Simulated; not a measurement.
Geometry relaxation, with input and output: EuMn$_{2}$As$_{2}$ (part 1 of 2)

System: EuMn$_{2}$As$_{2}$ (5 atoms in the cell).
Method: DFT PBE+U, scalar-relativistic, plane waves, PAW, Ueff = 6 eV on Eu f, spin-polarised.

The structure derives from an entry of the Crystallography Open Database. It belongs to a series of runs on one base structure; here: volume 20.432 Å³/atom. Figures and captions count atoms from 1; the log counts them from 0 in places.

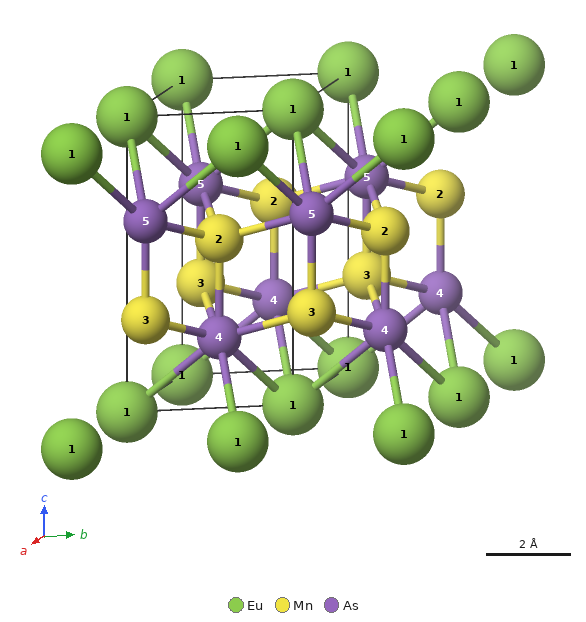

Fig. 1: The starting structure (ball-and-stick view of the cell of the calculation, repeated 2 × 2 × 1, seen slightly off an axis; atoms are numbered from 1 in the order of the input). An atom can appear more than once, as a periodic image. Near neighbours in the periodic cell (some may lie outside the picture): Eu has 6 As at 3.08 Å; Mn has 4 As at 2.42 to 2.46 Å; As has 3 Eu at 3.08 Å and 4 Mn at 2.42 to 2.46 Å.

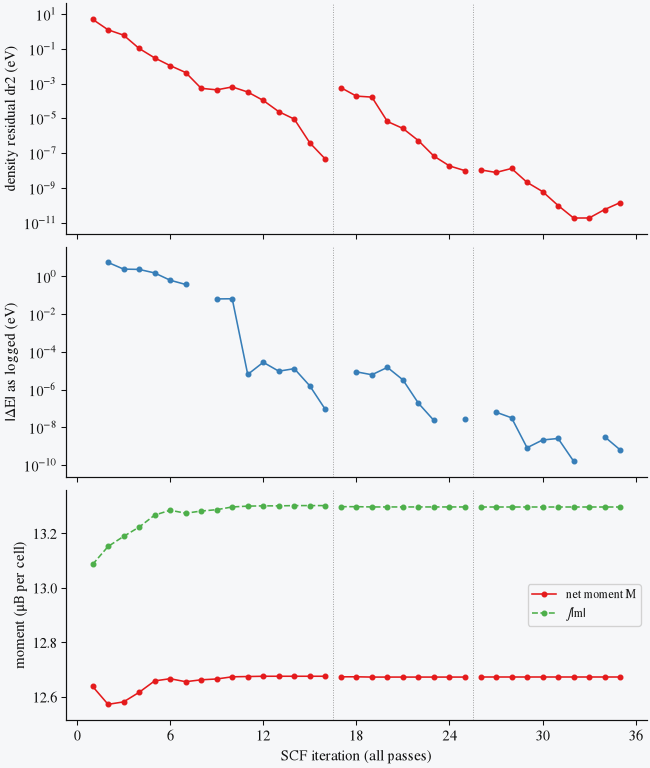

Fig. 2: Convergence of the self-consistent field: density residual dr2, size of the energy change and magnetic moment against the SCF iteration. The dotted lines part the SCF passes of the relaxation: geometry steps, rejected trials and re-solves on a re-selected basis. The passes take 16, 9 and 10 iterations. The net moment goes from 12.6 to 12.7 μB per cell.

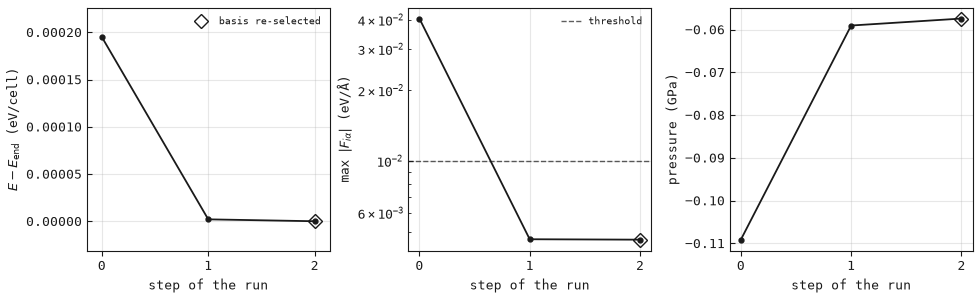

Fig. 3: Progress of the relaxation, step by step (the first geometry is step 0 here and step 1 in the log). Over 1 geometry step the energy falls by 0.2 meV per cell of the calculation. The largest force component goes from 0.041 to 0.0046 eV/Å. Pressure: −0.11 GPa at the start and −0.06 GPa at the end. The atoms keep their places relative to the cell (all moves are under 0.005 Å). The space group stays P-3m1 (No. 164). A last SCF at the same geometry on a re-selected plane-wave basis shifts the energy by next to nothing (0.0 meV per cell of the calculation).

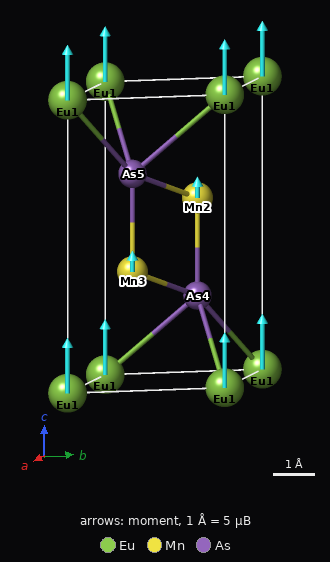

Fig. 4: Magnetic moments of the sites as teal arrows (ball-and-stick view of the cell of the calculation, seen slightly off an axis; atoms are numbered from 1 in the order of the input); small moments hardly show. The run is collinear, so the axis drawn is arbitrary. Site moments: Eu1 (6.89 μB); Mn2, Mn3 (2.65 μB); As4, As5 (−0.11 μB). They are counted near the atoms and needn't add up to the moment of the cell.

The input and output of the run follow.

**Input file**
```yaml
crystal:
  lattice:
    - [4.0362973536, 0.0, 0.0]
    - [-2.0181486768, 3.4955360455, 0.0]
    - [0.0, 0.0, 7.2408954949]
  atoms:
    - { symbol: Eu, position: [0.0, 0.0, 0.0], spin: 7.58 }
    - { symbol: Mn, position: [0.3333333333, 0.6666666667, 0.6128053554], spin: 2.89 }
    - { symbol: Mn, position: [0.6666666667, 0.3333333333, 0.3871946446], spin: 2.89 }
    - { symbol: As, position: [0.3333333333, 0.6666666667, 0.2782908537] }
    - { symbol: As, position: [0.6666666667, 0.3333333333, 0.7217091463] }
basis:
  ecutwfc: 420
  ecutrho_ratio: 4
kpoints:
  mp_grid: { grid: [6, 6, 4] }
hamiltonian:
  xc: pbe
  hubbard:
    sites:
      - { species: Eu, l: f, u_eff: 6.0, starting_ns: start.occupation_matrices }
    ns_hold: { iters: 6 }
scf:
  occupations: { method: gaussian, width: 0.05 }
  lower_state_search: "off"
output:
  forces: true
  stress: true
  eigenvalues: true
  populations: true
magnetization:
  spin_polarized: true
relax:
  f_tol: 0.01
  max_steps: 40
  cell: { stress_tol: 0.1, fix: [volume] }
```

Command:
```bash
dft run input.yaml --threads 4 --pin off --max-ram 7168MiB --backend cpu --events-out ev --progress --plain --runs-dir out
```

**Output**
```
Eu: projections on atomic orbitals take those of the free atom [Kr 4d10] 4f7 5s2 5p6 5d0 6s2, of charge +0.00 (hamiltonian.pseudopotentials.projection_atoms); the dataset's partial waves leave at most 1.0e-3 of an orbital's norm unspanned inside its sphere
Mn: projections on atomic orbitals take those of the free atom [Ne] 3s2 3p6 3d5 4s2, of charge +0.00 (hamiltonian.pseudopotentials.projection_atoms); the dataset's partial waves leave at most 9.0e-7 of an orbital's norm unspanned inside its sphere
As: projections on atomic orbitals take those of the free atom [Ar] 3d10 4s2 4p3, of charge +0.00 (hamiltonian.pseudopotentials.projection_atoms); the dataset's partial waves leave at most 1.7e-6 of an orbital's norm unspanned inside its sphere
hamiltonian.hubbard.sites[].starting_ns: atoms 0 take their starting occupation matrices from start.occupation_matrices, whose run converged (SHA-256 )
Engine: dft, aarch64-unknown-linux-gnu
Pseudopotentials: kind: paw
Pseudopotential: Eu, paw, valence charge 17, recommended cutoff 420 eV (normal), Eu.paw
Pseudopotential: Mn, paw, valence charge 15, recommended cutoff 420 eV (normal), Mn.paw
Pseudopotential: As, paw, valence charge 15, recommended cutoff 420 eV (normal), As.paw
Functional definition: PBE
  parameter kappa = 0.804
  parameter beta = 0.06672455060314922
  exchange = pbe_x(kappa = kappa, mu = beta*pi^2/3)
  correlation = pbe_c(beta = beta)
Crystal: 5 atoms, lattice volume = 102.162 Å³
Basis set: ecut = 420 eV, 2005 PW (Γ), exchange–correlation on 54×54×100 points (8 copies of the dense FFT grid, shifted against one another)
Bands: 55, of which v1, the nominal top of the filled ones, is band 39 counted from 1 (38 counted from 0)
Symmetry: 12 space group operations
Space group: P-3m1 (ITA 164), of the structure as read, at distance tolerance 4.7e-5 Å
Magnetic group: BNS 164.85 (UNI 1315), of the structure as read, at distance tolerance 4.7e-5 Å
k-points: 24 of 144
Non-local potential: Eu, projectors of the file, l = 0: 3, l = 1: 2, l = 2: 2, l = 3: 3
Non-local potential: Mn, projectors of the file, l = 0: 3, l = 1: 2, l = 2: 3, l = 3: 1
Non-local potential: As, projectors of the file, l = 0: 2, l = 1: 2, l = 2: 3, l = 3: 1
PAW form: soft (Blöchl's): semilocal exchange-correlation on the pseudo side does not see the compensation charge
PAW one-centre angular grid: Eu, 590 points (default); XC on 64 Gauss nodes
PAW one-centre angular grid: Mn, 590 points (default); XC on 64 Gauss nodes
PAW one-centre angular grid: As, 590 points (default); XC on 64 Gauss nodes
Initial density: superposition of atomic densities (chi_scale 0.1, normalization cell)
Starting moments: Σ|m| = 13.36 μB on 3 of 5 sites
Initial wavefunctions: pseudopotential atomic-orbital guess
Functional: x = pbe(κ = 0.804, μ = 0.2195149727645171), c = pbe(β = 0.06672455060314922)
SCF iter   1: F=—  HF=-26276.489878 eV  |F-HF|=—  |Δ(HF+E_count)|=         —  Δρ=1.91e-1 (↑1.91e-1 ↓1.47e-1)  dr2=5.04e0  dr2_m=2.62e1  M=12.639 μB ∫|m|=13.086 μB  β_m=1.00  ethr=3.10e-3  ⟨swp⟩=5.9  Hψ=8851  notcnv=0  defer=3
preconditioner: auto → Kerker (q_TF=auto, 2.603 Å⁻¹)  [metal: Δε(μ)=0.015 eV  Ē_g=10.108 eV  σ=0.050 eV  W_gap=0.17  n_scr=34 (ndim 8)  ℏωp=22.9 eV  f_vac=0.000  D(μ)=4.01/eV (n_scr^D=36)]
spin=Collinear: Kerker preconditioning applied to the charge; magnetization (m = ρ↑ − ρ↓) channel mixes plain (no charge-response kernel on spin).
SCF iter   2: F=—  HF=-26270.944103 eV  |F-HF|=—  |Δ(HF+E_count)|=    5.55e0  Δρ=3.70e-2 (↑3.70e-2 ↓1.80e-2)  dr2=1.25e0  dr2_m=5.41e-1  M=12.573 μB ∫|m|=13.152 μB  β_m=1.00  ethr=3.10e-3  ⟨swp⟩=3.0  Hψ=6080  notcnv=0  defer=286
SCF iter   3: F=—  HF=-26273.390791 eV  |F-HF|=—  |Δ(HF+E_count)|=    2.45e0  Δρ=1.27e-2 (↑1.27e-2 ↓8.03e-3)  dr2=6.16e-1  dr2_m=1.98e-2  M=12.582 μB ∫|m|=13.189 μB  β_m=1.00  ethr=1.63e-3  ⟨swp⟩=3.1  Hψ=4412  notcnv=0  defer=288
SCF iter   4: F=—  HF=-26275.763713 eV  |F-HF|=—  |Δ(HF+E_count)|=    2.37e0  Δρ=7.34e-3 (↑7.34e-3 ↓4.42e-3)  dr2=1.06e-1  dr2_m=1.94e-2  M=12.617 μB ∫|m|=13.223 μB  β_m=0.30  ethr=8.00e-4  ⟨swp⟩=2.9  Hψ=4845  notcnv=0  defer=291
SCF iter   5: F=—  HF=-26277.301089 eV  |F-HF|=—  |Δ(HF+E_count)|=    1.54e0  Δρ=4.75e-3 (↑2.36e-3 ↓4.75e-3)  dr2=3.03e-2  dr2_m=7.25e-3  M=12.659 μB ∫|m|=13.267 μB  β_m=1.00  ethr=1.38e-4  ⟨swp⟩=2.8  Hψ=4682  notcnv=0  defer=291
SCF iter   6: F=—  HF=-26277.932761 eV  |F-HF|=—  |Δ(HF+E_count)|=   6.32e-1  Δρ=3.37e-3 (↑3.37e-3 ↓2.19e-3)  dr2=1.09e-2  dr2_m=4.04e-3  M=12.667 μB ∫|m|=13.285 μB  β_m=0.30  ethr=3.93e-5  ⟨swp⟩=2.5  Hψ=5261  notcnv=0  defer=290
SCF iter   7: F=—  HF=-26278.309958 eV  |F-HF|=—  |Δ(HF+E_count)|=   3.77e-1  Δρ=2.99e-3 (↑2.99e-3 ↓1.77e-3)  dr2=4.37e-3  dr2_m=4.84e-3  M=12.656 μB ∫|m|=13.274 μB  β_m=0.30  ethr=1.42e-5  ⟨swp⟩=2.5  Hψ=4836  notcnv=0  defer=290
Mixer restart at iter 7: flushing history
spin-set hold released at iteration 7 (site moments contracting): the magnetisation degrees of freedom join the quasi-Newton model from the next iteration; the mixer history was flushed
SCF iter   8: F=—  HF=-26278.439487 eV  |F-HF|=—  |Δ(HF+E_count)|=         —  Δρ=1.71e-3 (↑1.61e-3 ↓1.71e-3)  dr2=5.39e-4  dr2_m=2.40e-3  M=12.663 μB ∫|m|=13.282 μB  β_m=0.30  ethr=5.67e-6  ⟨swp⟩=2.1  Hψ=4129  notcnv=0  defer=290
SCF iter   9: F=—  HF=-26278.503919 eV  |F-HF|=—  |Δ(HF+E_count)|=   6.44e-2  Δρ=1.53e-3 (↑1.29e-3 ↓1.53e-3)  dr2=4.40e-4  dr2_m=1.73e-3  M=12.666 μB ∫|m|=13.287 μB  β_m=0.65  ethr=7.00e-7  ⟨swp⟩=2.4  Hψ=4533  notcnv=0  defer=290
SCF iter  10: F=—  HF=-26278.569682 eV  |F-HF|=—  |Δ(HF+E_count)|=   6.58e-2  Δρ=7.70e-4 (↑7.70e-4 ↓5.27e-4)  dr2=6.47e-4  dr2_m=2.73e-4  M=12.674 μB ∫|m|=13.297 μB  β_m=0.67  ethr=5.72e-7  ⟨swp⟩=3.2  Hψ=5636  notcnv=0  defer=290
SCF iter  11: F=—  HF=-26278.569675 eV  |F-HF|=—  |Δ(HF+E_count)|=   6.37e-6  Δρ=3.89e-4 (↑3.89e-4 ↓3.36e-4)  dr2=3.30e-4  dr2_m=4.65e-5  M=12.675 μB ∫|m|=13.300 μB  β_m=0.69  ethr=5.72e-7  ⟨swp⟩=2.0  Hψ=4332  notcnv=0  defer=287
SCF iter  12: F=—  HF=-26278.569703 eV  |F-HF|=—  |Δ(HF+E_count)|=   2.81e-5  Δρ=1.56e-4 (↑1.56e-4 ↓1.43e-4)  dr2=1.08e-4  dr2_m=3.94e-6  M=12.676 μB ∫|m|=13.301 μB  β_m=0.60  ethr=4.29e-7  ⟨swp⟩=2.1  Hψ=3510  notcnv=0  defer=287
SCF iter  13: F=—  HF=-26278.569694 eV  |F-HF|=—  |Δ(HF+E_count)|=   9.49e-6  Δρ=7.21e-5 (↑7.15e-5 ↓7.21e-5)  dr2=2.45e-5  dr2_m=2.47e-6  M=12.676 μB ∫|m|=13.301 μB  β_m=0.76  ethr=1.40e-7  ⟨swp⟩=1.6  Hψ=3207  notcnv=0  defer=287
SCF iter  14: F=—  HF=-26278.569707 eV  |F-HF|=—  |Δ(HF+E_count)|=   1.29e-5  Δρ=3.65e-5 (↑3.65e-5 ↓2.99e-5)  dr2=9.13e-6  dr2_m=1.85e-7  M=12.676 μB ∫|m|=13.302 μB  β_m=0.88  ethr=3.18e-8  ⟨swp⟩=1.6  Hψ=2805  notcnv=0  defer=287
SCF iter  15: F=—  HF=-26278.569708 eV  |F-HF|=—  |Δ(HF+E_count)|=   1.58e-6  Δρ=7.18e-6 (↑7.18e-6 ↓6.31e-6)  dr2=3.93e-7  dr2_m=6.77e-9  M=12.676 μB ∫|m|=13.302 μB  β_m=0.74  ethr=1.19e-8  ⟨swp⟩=2.0  Hψ=3300  notcnv=0  defer=287
SCF iter  16: F=-26278.569708 eV  HF=-26278.569708 eV  |F-HF|=1.43e-8  |Δ(HF+E_count)|=   8.88e-8  Δρ=4.02e-6 (↑2.93e-6 ↓4.02e-6)  dr2=4.58e-8  dr2_m=5.21e-9  M=12.676 μB ∫|m|=13.302 μB  ethr=1.30e-10  ⟨swp⟩=11.7  Hψ=14146  notcnv=0
SCF 1 converged in 16 iterations: F = -26278.569708 eV  dr2 = 4.58e-8
  greatest PAW one-centre occupation: 1.001 electrons in one spin orbital (limit 2), on the Mn atom at site 2 (counted from 0), in its partial waves of l = 1
relax step   1: F+E_penalty+E_count = -26278.56970830 eV  Δ(F+E_penalty+E_count) = +0.000e0 eV  max|allowed force component| = 4.053e-2 eV/Å  Δτ_max = 0.0000 Å  P = -0.109 GPa  Ω = 102.162 Å³  fix = [volume]  reactions: volume -0.109 GPa  (16 SCF iters, dr2 threshold 1.00e-7 eV, accepted)
Initial density: handed on by an earlier stage of this run
Starting moments: Σ|m| = 13.36 μB on 3 of 5 sites; this step starts from the density that it was given
Initial wavefunctions: those handed on with the density
iter 1 solved again at ethr=7.69e-7 eV; its pass at ethr=3.10e-3 eV (dr2=5.92e-4 eV) is discarded
```

Run time: the PBE+U fixed-volume relaxation behind this (5 atoms in its input) took 21 s of wall time on 4 threads of Arm Neoverse V2, with a peak memory of 0.71 GiB. The host was shared, so the time is rough. The program was a development build.
